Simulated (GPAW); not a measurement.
# Si K ELNES/XANES of SiS2 (I-42d) from DFT, part 2 of 2

What does one-electron theory with a core hole give for the Si K edge of SiS2 (I-42d)?

GPAW 26.7.0; X-ray absorption from dipole matrix elements to empty bands, plane-wave PAW LDA.

So far. Step 2 (The field without a hole): The mesh shows a gap of 2.85 eV, so the hole is first treated in a charged cell, without the excited electron.

### Step 4. Spectrum with FCH, Si atom 5

The holes are 5.4 Å apart. In GPAW the data set carries the hole's charge, so charge=0 means a charged cell and charge=-1 a neutral one. The excited electron is left out and a uniform background balances the charge. After the field has converged, empty bands are computed with the density fixed and the dipole matrix elements are summed.

The absorber has 4 S at 2.13 Å (distorted tetrahedral, site symmetry -4).

The input, xas.py:

```python
import numpy as np
from ase import Atoms
from ase.parallel import parprint, paropen
from gpaw import GPAW, PW, FermiDirac, Mixer, MixerDif, setup_paths
from gpaw.test import gen
setup_paths.insert(0, '.')
gen('Si', name='fch1s', xcname='LDA', corehole=(1, 0, 1), write_xml=True)
from gpaw.mpi import world
world.barrier()

atoms = Atoms('S4Si2',
    cell=[[0, -5.42, 0],
     [-5.42, 0, 0],
     [2.71, -2.71, -4.359]],
    scaled_positions=[[0.6478, 0.375, 0.25],
     [0.375, 0.1022, 0.75],
     [0.1022, 0.875, 0.25],
     [0.875, 0.6478, 0.75],
     [0.75, 0.75, 0.5],
     [0, 0, 0]],
    pbc=True)
atoms.calc = calc = GPAW(legacy_gpaw=True, mode=PW(430, force_complex_dtype=True), xc='LDA', setups={4: 'fch1s'},
    kpts={'size': (4, 4, 4), 'gamma': True}, occupations=FermiDirac(0.02),
    charge=0, mixer=Mixer(0.1, 5, 50), maxiter=150,
    convergence={'density': 0.0001, 'eigenstates': 1e-6}, txt='scf.txt')
energy = atoms.get_potential_energy() + calc.get_reference_energy()
ef = calc.get_fermi_level()
out = dict(energy=energy, fermi=ef, forces=atoms.get_forces().tolist())
parprint(f'all-electron energy {energy:.4f} eV, Fermi level {ef:.4f} eV')
ev = np.array([[calc.get_eigenvalues(k, s) for k in range(len(calc.get_ibz_k_points()))] for s in range(calc.get_number_of_spins())])
out['homo'], out['lumo'], out['counts'] = ev[ev < ef].max(), ev[ev > ef].min(), sorted(set((ev < ef).sum((0, 2)).tolist()))
out['filled'] = (ev[:, 0] < ef).sum(1).tolist()

from ase.units import Ha
from gpaw.xas import dipole_matrix_elements
nb = int(calc.get_number_of_electrons() / 2) + 79
top, nb = nb, nb + 8 + nb // 12
nscf = calc.fixed_density(kpts={'size': (5, 5, 5), 'gamma': True}, nbands=nb,
    convergence={'bands': top, 'eigenstates': 1e-5}, maxiter=60, txt='nscf.txt')
cell = atoms.cell.array
ops = [cell.T @ U.T @ np.linalg.inv(cell.T) for U in nscf.wfs.kd.symmetry.op_scc]
filled = [16]  # bands filled in the ground state, by spin
E = np.arange(-6, 34, 0.1)
fwhm = np.interp(E, [4, 25], [0.9, 3.5])
Y, X, zero, highest = 0, 0, 1e9, 1e9
for spin in range(nscf.get_number_of_spins()):
    wfs = nscf.wfs
    A = dipole_matrix_elements(wfs.setups[4])
    eps = np.zeros((wfs.kd.nibzkpts, nb))
    d = np.zeros((3, A.shape[1], wfs.kd.nibzkpts, nb), complex)
    for kpt in wfs.kpt_u:
        if kpt.s == spin and 4 in kpt.P_ani:
            eps[kpt.k] = kpt.eps_n * Ha
            d[:, :, kpt.k] = (kpt.weight * wfs.nspins / 2) ** 0.5 * np.inner(A, kpt.P_ani[4])
    world.sum(eps)
    world.sum(d)
    T = np.einsum('amkn,bmkn->abkn', d, d.conj()).real
    T = sum(np.einsum('ai,ijkn,bj->abkn', R, T, R) for R in ops) / len(ops)
    empty = np.ones_like(eps, bool) & (np.arange(nb) >= filled[spin])
    zero, highest = min(zero, eps[empty].min()), min(highest, eps[:, top - 1].min())
    lines = [(eps, T, empty)] if spin == 0 else lines + [(eps, T, empty)]
for eps, T, empty in lines:
    f = np.einsum('aakn->akn', T).reshape(3, -1)
    x = eps.ravel() - zero
    w = np.interp(x, E, fwhm) / 2.35482
    g = np.exp(-0.5 * ((E[:, None] - x) / w) ** 2) / (w * (2 * np.pi) ** 0.5)
    Y = Y + (f * empty.ravel()) @ g.T
    X = X + (f * ~empty.ravel()) @ g.T
out.update(E=E.round(2).tolist(), xas=Y.tolist(), xes=X.tolist(), zero=zero, valid=highest - zero, nk=len(eps), nb=nb)
for i in range(0, len(E), 10):
    parprint(f'{E[i]:7.2f}', *(f'{v:10.3e}' for v in Y[:, i]))
import json
with paropen('out.json', 'w') as f:
    json.dump(out, f)
```

The run is started by

```console
> OMP_NUM_THREADS=1 mpirun -n 2 gpaw python xas.py
```

Numbers of over 12 decimals in the logs are rounded to 6 here.

Log:

```text
Input parameters:
  convergence: {density: 0.0001,
                eigenstates: 1e-06}
  kpts: {gamma: True,
         size: (4, 4, 4)}
  maxiter: 150
  mixer: {backend: pulay,
          beta: 0.1,
          method: separate,
          nmaxold: 5,
          weight: 50}
  mode: {ecut: 430.0,
         force_complex_dtype: True,
         name: pw}
  occupations: {fixmagmom: False,
                name: fermi-dirac,
                width: 0.02}
  setups: {4: fch1s}

Initialize ...

[... PAW data sets ...]

Reference energy: -57162.170663  # eV

Spin-paired calculation

[... convergence settings ...]
Symmetries present (total): 4
  [... symmetry matrices ...]

64 k-points: 4 x 4 x 4 Monkhorst-Pack grid + [1/8,1/8,1/8]
14 k-points in the irreducible part of the Brillouin zone
       k-points in crystal coordinates                weights
   0:     0.00000000    0.00000000    0.00000000          1/64
   1:     0.00000000    0.00000000    0.25000000          2/64
   2:     0.00000000    0.00000000    0.50000000          1/64
   3:     0.25000000    0.00000000    0.25000000          8/64
   4:     0.25000000    0.00000000    0.50000000          8/64
   5:     0.25000000    0.25000000    0.00000000          4/64
   6:     0.25000000    0.25000000    0.25000000          8/64
   7:     0.25000000    0.25000000    0.50000000          4/64
   8:     0.50000000    0.00000000    0.25000000          4/64
   9:     0.50000000    0.00000000    0.50000000          4/64
          ...
  13:     0.50000000    0.50000000    0.50000000          2/64

Wave functions: Plane wave expansion
  Cutoff energy: 430.000 eV
  Number of coefficients (min, max): 2575, 2615
  Pulay-stress correction: 0.000000 eV/Ang^3 (de/decut=0.000000)
  Using FFTW library
  Wavefunction extrapolation:
    Improved wavefunction reuse through dual PAW basis

Occupation numbers: Fermi-Dirac:
  width: 0.0200  # eV

Eigensolver
   Davidson(niter=2)

Densities:
  Coarse grid: 28*28*28 grid
  Fine grid: 56*56*56 grid
  Total Charge: 1.000000

Density mixing:
  Method: separate
  Backend: pulay
  Linear mixing parameter: 0.1
  old densities: 5
  Width of damping distribution: 1.1
  Damping of long wavelength oscillations: 50

[... Hamiltonian set-up ...]
Number of atoms: 6
Number of atomic orbitals: 24
Number of bands in calculation: 24
Number of valence electrons: 32
Bands to converge: occupied

... initialized

Initializing position-dependent things.

Density initialized from atomic densities
Creating initial wave functions:
  24 bands from LCAO basis set

                     Si

           S

               S

           Si         S

             S

Atomic positions and initial magnetic moments

Positions:
   0 S     -1.355000   -4.188576   -1.089750    ( 0.0000,  0.0000,  0.0000)
   1 S      1.478576   -4.065000   -3.269250    ( 0.0000,  0.0000,  0.0000)
   2 S     -4.065000   -1.231424   -1.089750    ( 0.0000,  0.0000,  0.0000)
   3 S     -1.478576   -6.775000   -3.269250    ( 0.0000,  0.0000,  0.0000)
   4 Si    -2.710000   -5.420000   -2.179500    ( 0.0000,  0.0000,  0.0000)
   5 Si     0.000000    0.000000    0.000000    ( 0.0000,  0.0000,  0.0000)

Unit cell:
           periodic     x           y           z      points  spacing
  1. axis:    yes    0.000000   -5.420000    0.000000    28     0.1644
  2. axis:    yes   -5.420000    0.000000    0.000000    28     0.1644
  3. axis:    yes    2.710000   -2.710000   -4.359000    28     0.1557

  Lengths:   5.420000   5.420000   5.804230
  Angles:  117.833314  62.166686  90.000000

Effective grid spacing dv^(1/3) = 0.1800

iter:   1   -48.309074
iter:   2   -47.899638   -1.23  -0.94
iter:   3   -47.309764   -1.55  -1.00
iter:   4   -47.269289   -2.88  -1.22
iter:   5   -47.255661   -2.11  -1.31
iter:   6   -47.255886c  -2.94  -1.90
iter:   7   -47.234744   -2.74  -1.89
iter:   8   -47.233685   -4.64  -2.57
iter:   9   -47.233524c  -4.69  -2.80
iter:  10   -47.233497c  -5.45  -2.97
iter:  11   -47.233485c  -5.89  -3.45
iter:  12   -47.233483c  -7.17c -3.72
iter:  13   -47.233482c  -6.66c -3.82
iter:  14   -47.233481c  -7.57c -4.00c

Converged after 14 iterations.

Dipole moment: (-0.017159, -0.017159, 0.000000) |e|*Ang

Energy contributions relative to reference atoms: (reference = -57162.170663)

Kinetic:         +7.459312
Potential:      -23.490006
External:        +0.000000
XC:             -31.185256
Entropy (-ST):   -0.000000
Local:           -0.017531
SIC:             +0.000000
--------------------------
Free energy:    -47.233481
Extrapolated:   -47.233481

Showing only first 2 kpts
 Kpt  Band  Eigenvalues  Occupancy
  0    14      2.59111    2.00000
  0    15      2.93167    2.00000
  0    16      5.51738    0.00000
  0    17      6.13566    0.00000

  1    14      2.55490    2.00000
  1    15      2.55490    2.00000
  1    16      5.65526    0.00000
[...]
Fermi level: 3.73920

Gap: 2.112 eV
Transition (v -> c):
  (s=0, k=4, n=15, [0.25, 0.00, 0.50]) -> (s=0, k=2, n=16, [0.00, 0.00, 0.50])
Direct/indirect transitions are different
Direct gap: 2.199 eV
Transition at: (s=0, k=2, n=15, [0.00, 0.00, 0.50])

Forces in eV/Ang:
  0 S    -0.75061    0.00223   -0.47485
  1 S    -0.00223   -0.75061    0.47485
  2 S     0.75061   -0.00223   -0.47485
  3 S     0.00223    0.75061    0.47485
  4 Si    0.00000    0.00000    0.00000
  5 Si    0.00000    0.00000    0.00000
Scalar-relativistic atomic LDA calculation for Si (Silicon, Z=14)
Core hole in 1s state (1s occupation: 1.0)
450 radial gridpoints.
|------------------------------------------------|
|------------------------------------------------|
[... the atom generator's iteration count ...]

Energy contributions:
-------------------------
Kinetic:     +220.780583
XC:           -16.024777
Potential:   -425.439960
-------------------------
Total:       -220.684154

state      eigenvalue         ekin         rmax
-----------------------------------------------
1s^1.0 :   -70.908741    95.421565        0.072
2s^2.0 :    -6.456485    14.802915        0.434
2p^6.0 :    -4.992185    14.606350        0.356
3s^2.0 :    -0.832237     2.282916        1.576
3p^2.0 :    -0.531202     1.774628        1.742
-----------------------------------------------
(units: Bohr and Hartree)

Generating PAW setup
Kinetic energy of the core from tauc = 213.098295270902
Cutoffs:
rc(s)=2.000
rc(p)=2.000
rc(d)=2.000
rc(vbar)=1.800
rc(comp)=2.000
rc(nct)=2.000

Kinetic energy of the core states: 212.665494
Charge: 1.0
Core electrons: 9.0
Valence electrons: 4.0
Pseudo-core charge: 0.076274
Shape function alpha=2.500
Pseudo-electron charge 4.459138
state    eigenvalue         norm
--------------------------------
3s(2) :    -0.832237     1.189334
*s    :     0.167763
3p(2) :    -0.531202     1.002098
*p    :     0.468798
*d    :     0.000000
--------------------------------

Diagonalizing with gridspacing h=0.050

state   all-electron     PAW
-------------------------------
3s:      -0.832237    -0.832487
3p:      -0.531202    -0.531501
*d:                   -0.147046
*f:                   -0.019078
-------------------------------
<dir> UserWarning: Initial realspace grid (27,27,28) inconsistent with symmetries.
  warnings.warn(
<dir> UserWarning: Using symmetrized grid: (28,28,28).

  warnings.warn('Using symmetrized grid: ({},{},{}).\n'.format(*N_c))
<dir> UserWarning: Initial realspace grid (27,27,28) inconsistent with symmetries.
  warnings.warn(
<dir> UserWarning: Using symmetrized grid: (28,28,28).

  warnings.warn('Using symmetrized grid: ({},{},{}).\n'.format(*N_c))
all-electron energy -57209.4041 eV, Fermi level 3.7392 eV
[...]
31.00  3.348e-06  3.348e-06  4.450e-06
  32.00  3.354e-06  3.354e-06  4.555e-06
  33.00  3.221e-06  3.221e-06  4.457e-06
```

Wall time 64 s (2 MPI ranks of Arm Neoverse V2, shared host); peak memory 0.29 GiB; 2.1 min of CPU time.

The Si K spectrum, Si atom 5, full core hole (charged cell) (energy from the lowest empty level; intensity scaled to a mean of 1 over the first 20 eV; polarised curves are means over the symmetry-equivalent atoms):

| E (eV) | isotropic | ε ⊥ c | ε ∥ c |
| --- | --- | --- | --- |
| -2.0 | 0.00 | 0.00 | 0.00 |
| -0.5 | 0.02 | 0.02 | 0.02 |
| 1.0 | 2.24 | 2.06 | 2.58 |
| 2.5 | 1.84 | 1.83 | 1.87 |
| 4.0 | 1.09 | 1.12 | 1.01 |
| 5.5 | 0.59 | 0.73 | 0.31 |
| 7.0 | 0.59 | 0.69 | 0.39 |
| 8.5 | 0.78 | 0.83 | 0.67 |
| 10.0 | 0.82 | 0.81 | 0.83 |
| 11.5 | 0.82 | 0.77 | 0.93 |
| 13.0 | 0.81 | 0.71 | 1.03 |
| 14.5 | 0.74 | 0.74 | 0.74 |
| 16.0 | 0.74 | 0.82 | 0.59 |
| 17.5 | 0.73 | 0.76 | 0.68 |
| 19.0 | 0.74 | 0.71 | 0.79 |
| 20.5 | 0.76 | 0.76 | 0.78 |
| 22.0 | 0.73 | 0.76 | 0.68 |
| 23.5 | 0.66 | 0.72 | 0.55 |
| 25.0 | 0.63 | 0.69 | 0.51 |
| 26.5 | 0.60 | 0.64 | 0.52 |
| 28.0 | 0.56 | 0.56 | 0.55 |
| 29.5 | 0.54 | 0.51 | 0.61 |

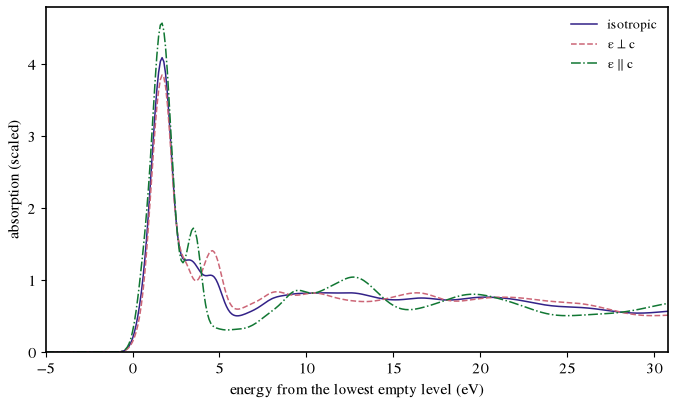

The Si K edge, Si atom 5, full core hole (charged cell): main maxima at 1.7 and 12.4 eV.

Main maxima below 24 eV (height): 1.7 eV (4.09) and 12.4 eV (0.82). A K edge sees empty p states on the absorber.

The hole costs E(hole) − E(ground) = 1840.69 eV, and the lowest empty level of the hole cell on the spectrum's mesh lies at 5.19 eV, which puts the zero at 1845.88 eV. One term is added: -14.86 eV, since the hole is spin-paired here and a spin-polarised one costs that much less in the free atom (computed apart). The photon energy is then 1831.02 eV. The tabulated edge of the element is 1839 eV. The functional and the charged cell's background leave an error in such absolute values: in the free atom LDA prices this hole 7.8 eV below PBE (computed apart), and PBE is itself good to a few eV.

### Step 5. Spectrum with HCH, Si atom 5

The holes are 5.4 Å apart. The data set carries half a charge, which charge=0 leaves uncompensated but for the background. Half a hole is Slater's transition state, a compromise that weakens the attraction. After the field has converged, empty bands are computed with the density fixed and the dipole matrix elements are summed.

Changed against the first core-hole run: core hole from full to half.

Edit xas.py of step 4 so:

```diff
@@ -6,3 +6,3 @@
 setup_paths.insert(0, '.')
-gen('Si', name='fch1s', xcname='LDA', corehole=(1, 0, 1), write_xml=True)
+gen('Si', name='hch1s', xcname='LDA', corehole=(1, 0, 0.5), write_xml=True)
 from gpaw.mpi import world
@@ -21,3 +21,3 @@
     pbc=True)
-atoms.calc = calc = GPAW(legacy_gpaw=True, mode=PW(430, force_complex_dtype=True), xc='LDA', setups={4: 'fch1s'},
+atoms.calc = calc = GPAW(legacy_gpaw=True, mode=PW(430, force_complex_dtype=True), xc='LDA', setups={4: 'hch1s'},
     kpts={'size': (4, 4, 4), 'gamma': True}, occupations=FermiDirac(0.02),
```

Log:

```text
Input parameters:
  convergence: {density: 0.0001,
                eigenstates: 1e-06}
  kpts: {gamma: True,
         size: (4, 4, 4)}
  maxiter: 150
  mixer: {backend: pulay,
          beta: 0.1,
          method: separate,
          nmaxold: 5,
          weight: 50}
  mode: {ecut: 430.0,
         force_complex_dtype: True,
         name: pw}
  occupations: {fixmagmom: False,
                name: fermi-dirac,
[...]
warnings.warn('Using symmetrized grid: ({},{},{}).\n'.format(*N_c))
<dir> UserWarning: Initial realspace grid (27,27,28) inconsistent with symmetries.
  warnings.warn(
<dir> UserWarning: Using symmetrized grid: (28,28,28).

  warnings.warn('Using symmetrized grid: ({},{},{}).\n'.format(*N_c))
all-electron energy -58147.5372 eV, Fermi level 4.0715 eV
[...]
32.00  3.738e-06  3.738e-06  4.971e-06
  33.00  3.507e-06  3.507e-06  4.837e-06
[key lines of the parts left out:]
Converged after 14 iterations.
Dipole moment: (0.010553, 0.010553, 0.000000) |e|*Ang
Free energy:    -39.635349
Fermi level: 4.07146
```

The job ended after 64 s (2 MPI ranks; peak memory 0.29 GiB; 2.1 min of CPU time).

| E (eV) | first run | this run |
| --- | --- | --- |
| -2.0 | 0.00 | 0.00 |
| -1.0 | 0.00 | 0.00 |
| 0.0 | 0.19 | 0.24 |
| 1.0 | 2.24 | 1.82 |
| 2.0 | 3.61 | 2.61 |
| 3.0 | 1.28 | 1.71 |
| 4.0 | 1.09 | 1.23 |
| 5.0 | 0.89 | 0.83 |
| 6.0 | 0.50 | 0.60 |
| 7.0 | 0.59 | 0.69 |
| 8.0 | 0.74 | 0.80 |
| 9.0 | 0.80 | 0.84 |
| 10.0 | 0.82 | 0.86 |
| 11.0 | 0.82 | 0.87 |
| 12.0 | 0.82 | 0.88 |
| 13.0 | 0.81 | 0.86 |
| 14.0 | 0.76 | 0.80 |
| 15.0 | 0.73 | 0.78 |
| 16.0 | 0.74 | 0.81 |
| 17.0 | 0.75 | 0.80 |
| 18.0 | 0.72 | 0.78 |
| 19.0 | 0.74 | 0.80 |
| 20.0 | 0.76 | 0.82 |
| 21.0 | 0.76 | 0.81 |
| 22.0 | 0.73 | 0.79 |
| 23.0 | 0.69 | 0.74 |
| 24.0 | 0.65 | 0.70 |
| 25.0 | 0.63 | 0.69 |
| 26.0 | 0.62 | 0.68 |
| 27.0 | 0.59 | 0.65 |
| 28.0 | 0.56 | 0.62 |
| 29.0 | 0.54 | 0.61 |
| 30.0 | 0.55 | 0.62 |

Against the first run the r.m.s. difference is 23 %. The highest intensity below 16 eV goes from 1.7 eV (4.09) to 1.8 eV (2.74).

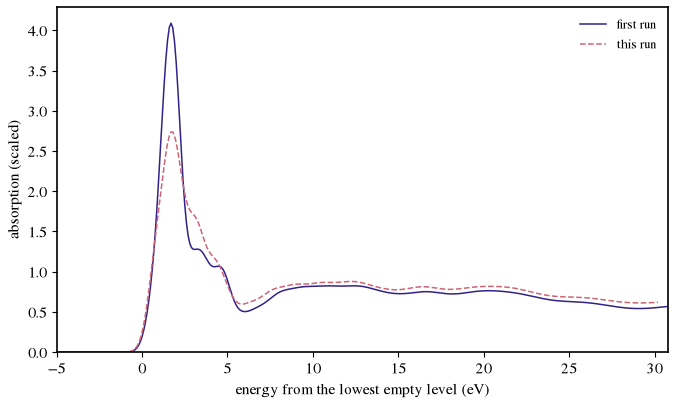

The effect of the change (core hole from full to half).

### Step 6. Results

| Property | Result |
| --- | --- |
| absorber and edge | Si K, atom 5 of the ground-state input (counted from 1) |
| surroundings | 4 S at 2.13 Å (distorted tetrahedral, site symmetry -4) |
| highest intensity below 16 eV | 1.7 eV above the zero, height 4.09 |
| photon energy of the zero, with the added terms | 1831.0 eV (raw 1845.9 eV; LDA puts this hole about 8 eV below PBE, itself good to a few eV) |

In words: The Si K edge of atom 5, with 4 S at 2.13 Å (distorted tetrahedral, site symmetry -4), has its highest intensity of the first 16 eV at 1.7 eV above the zero, near 1833 eV in photon energy (LDA puts this hole about 8 eV below PBE, itself good to a few eV), 4.1 times the mean level of the first 20 eV (Gaussian full width 0.9 eV up to 4 eV, rising linearly to 3.5 eV at 25 eV). Changing the core hole from full to half alters the shape by 23 % r.m.s., a modest effect on the whole. At the Si K edge of atom 5 polarisation matters most near 4.6 eV, where the curves differ by 1.0 on this scale. The holes are only 5.4 Å apart, so the shape is probably not converged with cell size; no larger cell was run here. The mesh is coarse (0.29 Å⁻¹ between points), so small maxima may be mesh ripples. The structure is a published determination, not relaxed.

[Banner, clock and machine lines of the logs are left out without a mark of their own.]

[Logs are printed without paths, hosts, clocks, repeated set-up lines and the standing remarks that a program may print on its own settings, such as how far it seeks lower states.]

[Hosts, paths, dates, database ids (printed as entryN), source tags and the programs' standing remarks are cut or masked in the printed files.]

[Lists of maxima count a maximum above −3 eV only where it reaches 4 % of the highest in the window and stands out from its surroundings by 2 % of it (1.5 % where it reaches 55 %); shoulders and weaker maxima are passed over, and of the rest the first, up to two pre-edge ones and the few strongest are named.]
